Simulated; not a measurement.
Field-gradient calculation, with input and output: SnO2

- system: SnO2 (P4₂/mnm, 6 atoms in the cell)
- method: DFT, PBE, plane waves, PAW, no spin polarisation

The structure derives from an entry of the Crystallography Open Database. Figures and captions count atoms from 1; the log counts them from 0 in places.

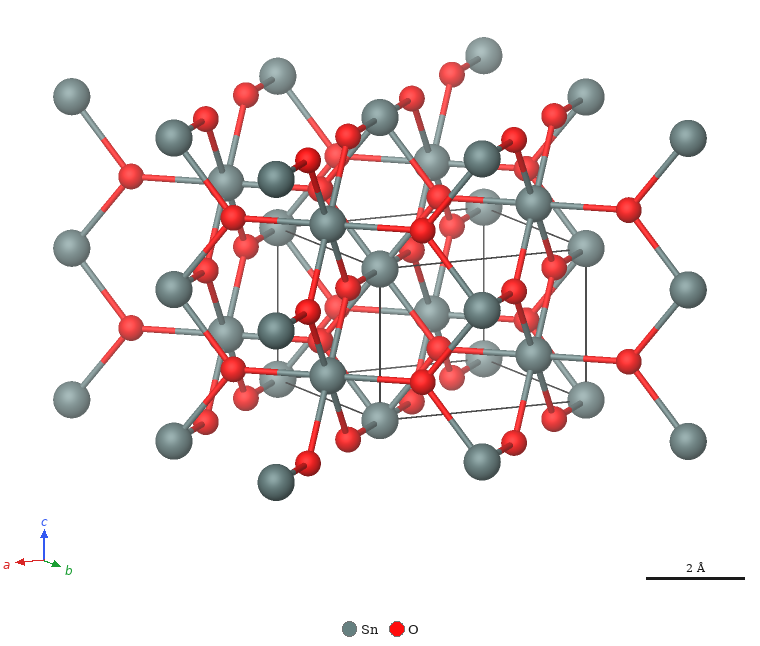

**Figure 1.** The structure as given in the input (ball-and-stick view of the cell of the calculation, repeated 2 × 2 × 2, seen at an oblique angle). Near neighbours in the crystal (not all of them lie inside the picture): Sn has 6 O at 2.05 to 2.06 Å; O has 3 Sn at 2.05 to 2.06 Å.

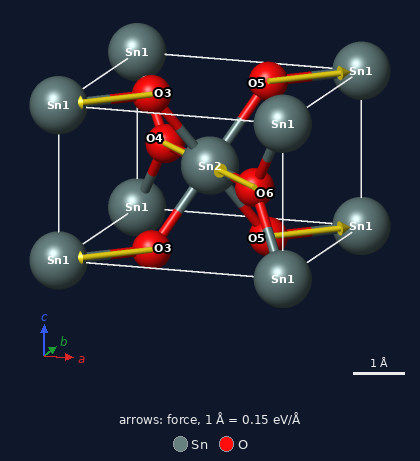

**Figure 2.** Forces on the atoms as yellow arrows (ball-and-stick view of the cell of the calculation, seen at an oblique angle; atoms are numbered from 1 in the order of the input). The largest act on all 4 O atoms (0.27 eV/Å). The geometry is not a stationary point of this energy.

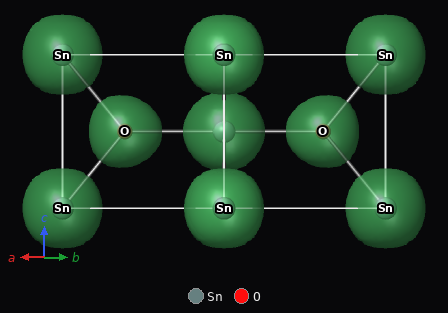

**Figure 3.** Isosurface of the valence charge density (pseudo) at 1 e/Å³ (green), seen along [110]. Sticks mark near contacts. The outline is the cell set on symmetry axes. At this value the density breaks into separate islands; it holds about 70 % of the electrons treated as valence (semicore included). It is pinched off along the Sn–O (2.05 Å) contacts. On the grid the lowest density along these lines, outside the cores, is 0.68 e/Å³ (Sn–O, 2.05 Å). In a PAW calculation such maps are meaningful between the atoms, not at the nuclei.

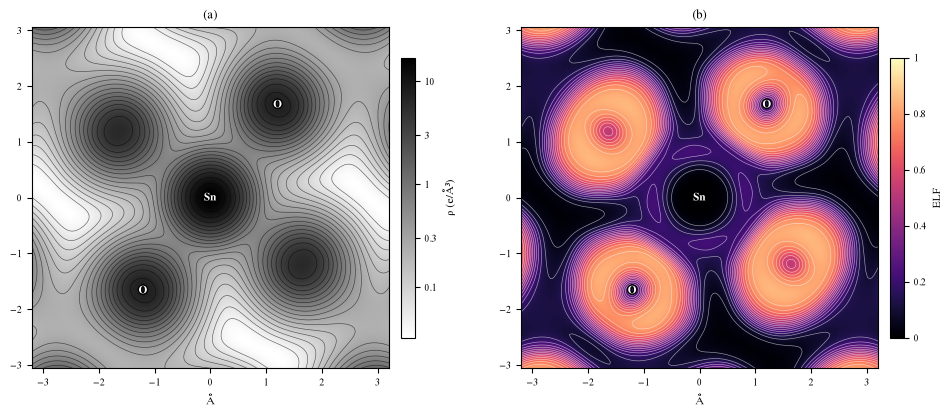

**Figure 4.** (a) valence pseudo-density; (b) ELF on the (111) plane of the conventional cell. The section cuts through Sn and O sites. Sn–O (2.06 Å): ρ is about 0.66 e/Å³ halfway; the ELF is about 0.25 at the midpoint. Away from the nuclei the density in this plane falls to 0.03 e/Å³ at its lowest.

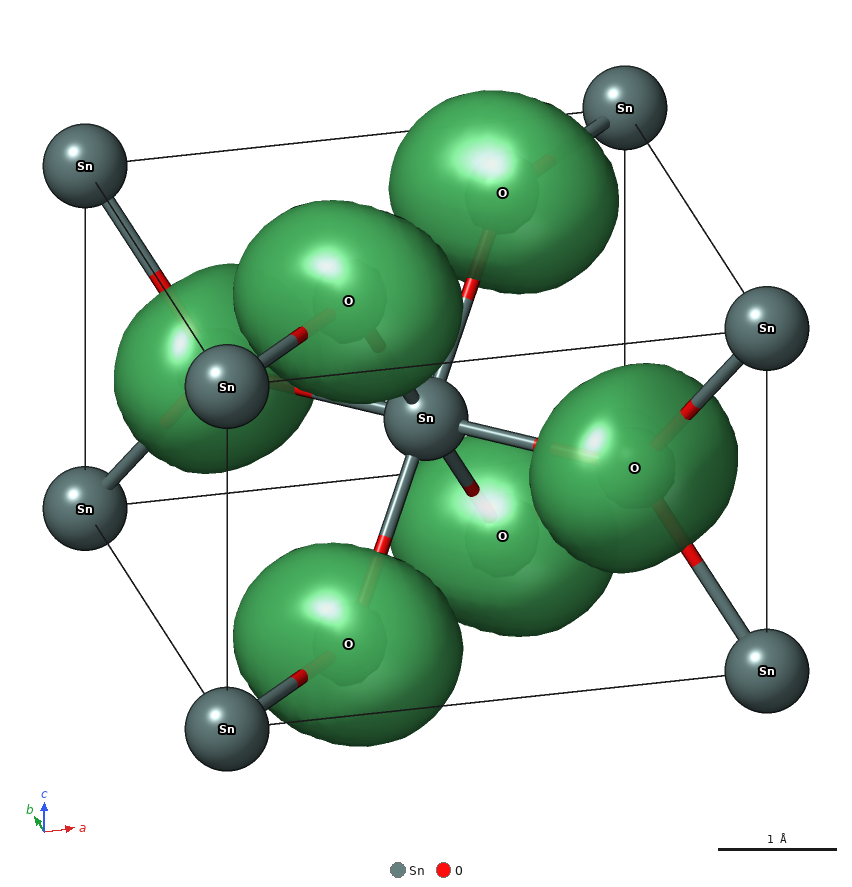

**Figure 5.** Isosurface of the ELF at 0.65 (green), seen at an oblique angle. Core shells and regions of very low density are left out. Sticks mark near contacts. The outline is the cell set on symmetry axes. Values along the shortest contacts: Sn–O (2.05 Å): the ELF is about 0.25 at the midpoint.

The input that produced these results follows, with the program's output.

The input
```yaml
crystal:
  lattice:
    - [4.738, 0.0, 0.0]
    - [0.0, 4.738, 0.0]
    - [0.0, 0.0, 3.1865]
  atoms:
    - { symbol: Sn, position: [0.0, 0.0, 0.0] }
    - { symbol: Sn, position: [0.5, 0.5, 0.5] }
    - { symbol: O, position: [0.3071, 0.3071, 0.0] }
    - { symbol: O, position: [0.1929, 0.8071, 0.5] }
    - { symbol: O, position: [0.6929, 0.6929, 0.0] }
    - { symbol: O, position: [0.8071, 0.1929, 0.5] }
kpoints:
  mp_grid: { grid: [7, 7, 9] }
scf:
  occupations: { method: fermi_dirac, width: 0.02 }
hamiltonian:
  xc: pbe
  pseudopotentials: { kind: paw, frozen_core: stored }
output:
  forces: true
  stress: true
  populations: true
  efg: { quadrupole_moments_barn: { Sn: -0.132, O: -0.02558 } }
  write_density: true
  write_potential: true
  elf: true
  volumetric_format: npy
basis:
  ecutwfc: "58.8 Ry"
```

Launch command:
```bash
dft run input.yaml --threads 1 --pin off --max-ram 3072MiB --backend cpu --events-out ev --progress --plain --runs-dir out
```

Output
```
Sn: output.efg is read without spin–orbit coupling, which moves field gradients at and beside such atoms by some per cent and up to a factor of two; PAW files take it under magnetization.noncollinear and magnetization.spin_orbit
Engine: dft, x86_64-unknown-linux-gnu
Pseudopotentials: kind: paw
Pseudopotential: Sn, paw, valence charge 14, recommended cutoff 420 eV (normal), Sn.paw
Pseudopotential: O, paw, valence charge 6, recommended cutoff 420 eV (normal), O.paw
Functional definition: PBE
  parameter kappa = 0.804
  parameter beta = 0.06672455060314922
  exchange = pbe_x(kappa = kappa, mu = beta*pi^2/3)
  correlation = pbe_c(beta = beta)
Crystal: 6 atoms, lattice volume = 71.533 Å³
Basis set: ecut = 800.0147556320471 eV, 3659 PW (Γ), exchange–correlation on 90×90×60 points (8 copies of the dense FFT grid, shifted against one another)
Bands: 32, of which v1, the nominal top of the filled ones, is band 26 counted from 1 (25 counted from 0)
Symmetry: 16 space group operations
Space group: P42/mnm (ITA 136), of the structure as read, at distance tolerance 4.2e-5 Å
k-points: 50 of 441
Non-local potential: Sn, projectors of the file, l = 0: 2, l = 1: 2, l = 2: 2, l = 3: 2
Non-local potential: O, projectors of the file, l = 0: 2, l = 1: 2, l = 2: 1
PAW form: soft (Blöchl's): semilocal exchange-correlation on the pseudo side does not see the compensation charge
PAW one-centre angular grid: Sn, 590 points (default); XC on 64 Gauss nodes
PAW one-centre angular grid: O, 110 points (default); XC on 64 Gauss nodes
Initial density: superposition of atomic densities (neutral atoms: chi_scale 0, normalization atom), corrected by the library's trained network
Initial wavefunctions: pseudopotential atomic-orbital guess
Functional: x = pbe(κ = 0.804, μ = 0.2195149727645171), c = pbe(β = 0.06672455060314922)
SCF iter   1: F=—  HF=-14317.877402 eV  |F-HF|=—  |Δ(HF+E_count)|=         —  Δρ=1.36e-3  dr2=2.98e-4  ethr=1.77e-3  ⟨swp⟩=6.5  Hψ=7294  notcnv=0  defer=1
preconditioner: auto → Resta (q_TF=auto, 2.587 Å⁻¹)  ε∞=3.6  [insulator: Δε(μ)=1.284 eV  Ē_g=19.756 eV  σ=0.020 eV  W_gap=1.00  n_scr=18 (ndim 8)  ℏωp=31.7 eV  f_vac=0.026  D(μ)=0.00/eV (n_scr^D=0)  ε∞_Penn≈3.6]
SCF iter   2: F=—  HF=-14317.877963 eV  |F-HF|=—  |Δ(HF+E_count)|=   5.61e-4  Δρ=7.19e-4  dr2=9.09e-5  ethr=5.74e-7  ⟨swp⟩=3.0  Hψ=3862  notcnv=0  defer=46
SCF iter   3: F=—  HF=-14317.878134 eV  |F-HF|=—  |Δ(HF+E_count)|=   1.71e-4  Δρ=1.55e-4  dr2=1.26e-5  ethr=1.75e-7  ⟨swp⟩=2.0  Hψ=2813  notcnv=0  defer=46
SCF iter   4: F=—  HF=-14317.878132 eV  |F-HF|=—  |Δ(HF+E_count)|=   2.70e-6  Δρ=6.08e-5  dr2=1.30e-6  ethr=2.41e-8  ⟨swp⟩=2.0  Hψ=2608  notcnv=0  defer=46
SCF iter   5: F=—  HF=-14317.878132 eV  |F-HF|=—  |Δ(HF+E_count)|=   4.05e-7  Δρ=2.35e-5  dr2=2.81e-7  ethr=2.50e-9  ⟨swp⟩=2.0  Hψ=2813  notcnv=0  defer=46
SCF iter   6: F=-14317.878132 eV  HF=-14317.878132 eV  |F-HF|=2.16e-8  |Δ(HF+E_count)|=   7.02e-8  Δρ=6.74e-6  dr2=1.50e-8  ethr=1.92e-10  ⟨swp⟩=13.8  Hψ=12647  notcnv=0
SCF 1 converged in 6 iterations: F = -14317.878132 eV  dr2 = 1.50e-8
  greatest PAW one-centre occupation: 0.996 electrons in one spin orbital (limit 2), on the Sn atom at site 1 (counted from 0), in its partial waves of l = 2
SCF converged after 6 iterations
Free energy (F): -14317.878132 eV
Harris-Foulkes:  -14317.878132 eV  (|F-HF|=2.16e-8)
Internal energy: -14317.878132 eV  (E = F + TS)
E sigma→0 (E₀):  -14317.878132 eV
Fermi energy:    10.168279 eV
--- Per-component energies (eV) ---
  E_band       = -114.491961
  E_kinetic    = 1084.933471
  E_local      = -2860.976047  (includes V_loc(G=0)·N_el)
  E_nonlocal   = 135.270424
  E_hartree    = 1491.204910
  E_xc         = -1054.852982
  E_vxc        = -563.924435  (∫ρ·V_xc dr)
  E_paw        = -8930.606799  (= ΣΔE_a)
  E_vpaw       = -892.208251  (= ΣTr[D̂ρ^β])
  E_aug_tail   = 0.000669  (compensation charges beyond the density's cutoff)
  E_ewald      = -4182.851779
  E_smearing   = -0.000000  (= −TS)
  E_closure    = 0.000000  (closes the sum)
  Σ components = -14317.878132   (vs F -14317.878132, Δ=0.00e0)
--- Forces (eV/Å), atoms counted from 1 ---
  atom   1  Sn     0.00000000    -0.00000000     0.00000000
  atom   2  Sn    -0.00000000    -0.00000000    -0.00000000
  atom   3  O     -0.19353252    -0.19353252     0.00000000
  atom   4  O      0.19353252    -0.19353252    -0.00000000
  atom   5  O      0.19353252     0.19353252    -0.00000000
  atom   6  O     -0.19353252     0.19353252     0.00000000
  max |Σ_I F_I| component: 5.55e-17 eV/Å
--- Stress (GPa, compression-positive) ---
       10.093483       0.000000       0.000000
        0.000000      10.093483       0.000000
        0.000000       0.000000      13.009150
  P = ⅓ Tr σ = 11.0654 GPa (110.654 kbar)
--- PAW observables at the nuclei: V_zz in 10²¹ V/m², potentials from the cell's mean, atoms counted from 1 ---
  atom   1  Sn V_zz =    -5.414064   η = 0.7651   by run symmetry: allowed   C_q = +17.2803 MHz
            electrostatic potential = -8174.626666 V   contact ρ = none
  atom   2  Sn V_zz =    -5.414064   η = 0.7651   by run symmetry: allowed   C_q = +17.2803 MHz
            electrostatic potential = -8174.626666 V   contact ρ = none
  atom   3  O  V_zz =   -10.780703   η = 0.1003   by run symmetry: allowed   C_q = +6.6681 MHz
            electrostatic potential = -627.316972 V   contact ρ = none
  atom   4  O  V_zz =   -10.780703   η = 0.1003   by run symmetry: allowed   C_q = +6.6681 MHz
            electrostatic potential = -627.316972 V   contact ρ = none
  atom   5  O  V_zz =   -10.780703   η = 0.1003   by run symmetry: allowed   C_q = +6.6681 MHz
            electrostatic potential = -627.316972 V   contact ρ = none
  atom   6  O  V_zz =   -10.780703   η = 0.1003   by run symmetry: allowed   C_q = +6.6681 MHz
            electrostatic potential = -627.316972 V   contact ρ = none
--- Band table (eV; the first three rows and the last of 50) ---
  k-point 0: bands = ["-11.5896", "-10.8194", "-10.5301", "-10.5099", "-10.5099", "-10.4216", "-10.3814", "-10.2928", "-10.2595", "-10.2595", "-9.4011", "-7.5701", "-7.5701", "-5.7669", "1.4374", "5.4757", "5.4757", "5.5673", "6.4247", "7.4822", "7.5963", "8.3044", "8.3044", "8.7503", "8.7503", "9.5259", "10.8099", "15.6952", "15.8950", "15.8950", "20.0301", "20.1726"]
  k-point 1: bands = ["-11.5289", "-10.7417", "-10.6355", "-10.6355", "-10.5075", "-10.4335", "-10.3764", "-10.2932", "-10.2766", "-10.2766", "-9.3404", "-7.3664", "-7.3664", "-5.8606", "1.4225", "5.4652", "5.5919", "5.5919", "6.5056", "6.6540", "7.5105", "7.8291", "7.8291", "8.7876", "8.7876", "9.4223", "11.6032", "15.9539", "16.4189", "16.4189", "19.1674", "20.9995"]
  k-point 2: bands = ["-11.3647", "-10.9094", "-10.9094", "-10.5818", "-10.4496", "-10.4455", "-10.3627", "-10.3111", "-10.3111", "-10.2950", "-9.1289", "-6.8944", "-6.8944", "-6.1539", "1.4179", "5.2423", "5.3031", "5.8919", "5.8919", "6.7431", "6.9175", "6.9175", "7.1347", "8.7229", "8.7229", "9.1256", "13.0295", "16.4108", "17.6355", "17.6355", "18.5121", "21.4249"]
  k-point 49: bands = ["-11.3725", "-11.3263", "-10.8506", "-10.7800", "-10.3734", "-10.3726", "-10.3115", "-10.3104", "-10.2731", "-10.2717", "-7.6215", "-7.5271", "-6.1577", "-6.0924", "1.6346", "1.7069", "4.6100", "4.6106", "6.1378", "6.9464", "7.0544", "7.8011", "8.5284", "8.5287", "8.6605", "8.6779", "14.5716", "14.6154", "18.3434", "18.5506", "20.3549", "20.5307"]
--- Löwdin populations: 6 sites ---
  site symbol       q [e]
     0     Sn     12.2487
     1     Sn     12.2487
     2      O      6.8092
     3      O      6.8092
     4      O      6.8092
     5      O      6.8092
  spilling = 0.005116 (of n_electrons = 52.000000)
```

File rho_z.tsv
```
# z_ang	rho[e/angstrom^3]
# format = dft-planar-average/11
# lattice	4.738000000	0.000000000	0.000000000
# lattice	0.000000000	4.738000000	0.000000000
# lattice	0.000000000	0.000000000	3.186500000
# sites	6
# site	50	0.000000000	0.000000000	0.000000000
# site	50	2.369000000	2.369000000	1.593250000
# site	8	1.455039800	1.455039800	0.000000000
# site	8	0.913960200	3.824039800	1.593250000
# site	8	3.282960200	3.282960200	0.000000000
# site	8	3.824039800	0.913960200	1.593250000
0.000000	1.205475e0
0.106217	1.154931e0
0.212433	1.018050e0
0.318650	8.323791e-1
0.424867	6.430434e-1
0.531083	4.867484e-1
0.637300	3.823293e-1
0.743517	3.318412e-1
0.849733	3.318412e-1
0.955950	3.823293e-1
1.062167	4.867484e-1
1.168383	6.430434e-1
1.274600	8.323791e-1
1.380817	1.018050e0
1.487033	1.154931e0
1.593250	1.205475e0
1.699467	1.154931e0
1.805683	1.018050e0
1.911900	8.323791e-1
2.018117	6.430434e-1
2.124333	4.867484e-1
2.230550	3.823293e-1
2.336767	3.318412e-1
2.442983	3.318412e-1
2.549200	3.823293e-1
2.655417	4.867484e-1
2.761633	6.430434e-1
2.867850	8.323791e-1
2.974067	1.018050e0
3.080283	1.154931e0
```

File v_z.tsv
```
# z_ang	v_es[eV]	v_tot[eV]
# format = dft-planar-average/11
# xc	pbe
# density_cutoff_ev	3200.0590225281885
# datasets	Sn=:simpson_from_first_knot:soft	O=:simpson_from_first_knot:soft
# lattice	4.738000000	0.000000000	0.000000000
# lattice	0.000000000	4.738000000	0.000000000
# lattice	0.000000000	0.000000000	3.186500000
# sites	6
# site	50	0.000000000	0.000000000	0.000000000
# site	50	2.369000000	2.369000000	1.593250000
# site	8	1.455039800	1.455039800	0.000000000
# site	8	0.913960200	3.824039800	1.593250000
# site	8	3.282960200	3.282960200	0.000000000
# site	8	3.824039800	0.913960200	1.593250000
0.000000	6.568932e0	-5.992916e0
0.106217	6.632899e0	-5.817445e0
0.212433	6.834508e0	-5.312925e0
0.318650	7.157430e0	-4.552557e0
0.424867	7.599601e0	-3.593193e0
0.531083	8.160219e0	-2.497106e0
0.637300	8.709534e0	-1.486218e0
0.743517	8.964529e0	-9.594037e-1
0.849733	8.964529e0	-9.594037e-1
0.955950	8.709534e0	-1.486218e0
1.062167	8.160219e0	-2.497106e0
1.168383	7.599601e0	-3.593193e0
1.274600	7.157430e0	-4.552557e0
1.380817	6.834508e0	-5.312925e0
1.487033	6.632899e0	-5.817445e0
1.593250	6.568932e0	-5.992916e0
1.699467	6.632899e0	-5.817445e0
1.805683	6.834508e0	-5.312925e0
1.911900	7.157430e0	-4.552557e0
2.018117	7.599601e0	-3.593193e0
2.124333	8.160219e0	-2.497106e0
2.230550	8.709534e0	-1.486218e0
2.336767	8.964529e0	-9.594037e-1
2.442983	8.964529e0	-9.594037e-1
2.549200	8.709534e0	-1.486218e0
2.655417	8.160219e0	-2.497106e0
2.761633	7.599601e0	-3.593193e0
2.867850	7.157430e0	-4.552557e0
2.974067	6.834508e0	-5.312925e0
3.080283	6.632899e0	-5.817445e0
```

Summary

| quantity | value |
| --- | --- |
| outcome | converged |
| space group (tolerance 0.01 Å) | P4₂/mnm (136) |
| electrons treated | 52 |
| free energy | −14317.8781 eV |
| Fermi energy | 10.168 eV |
| gap on the k-point mesh | 1.28 eV |
| pressure | 11.07 GPa |
| field gradient V_zz (10²¹ V/m²) | Sn −5.41, Sn −5.41, O −10.78, O −10.78, O −10.78, O −10.78 |
| largest force (length of the vector), held atoms and coordinates included | 0.274 eV/Å |
| hardware | 1 thread of Intel Xeon @ 2.50GHz (Skylake/Cascade Lake), 189 GiB of memory available, shared host |
| wall time | 50 s |
| peak memory | 0.54 GiB |

Remarks

Settings chosen away from the usual ones: basis.ecutwfc = "58.8 Ry". The program warns: the field gradients leave out spin–orbit coupling. The cell is under a pressure of 11.1 GPa at this level, so it is not at its equilibrium volume.
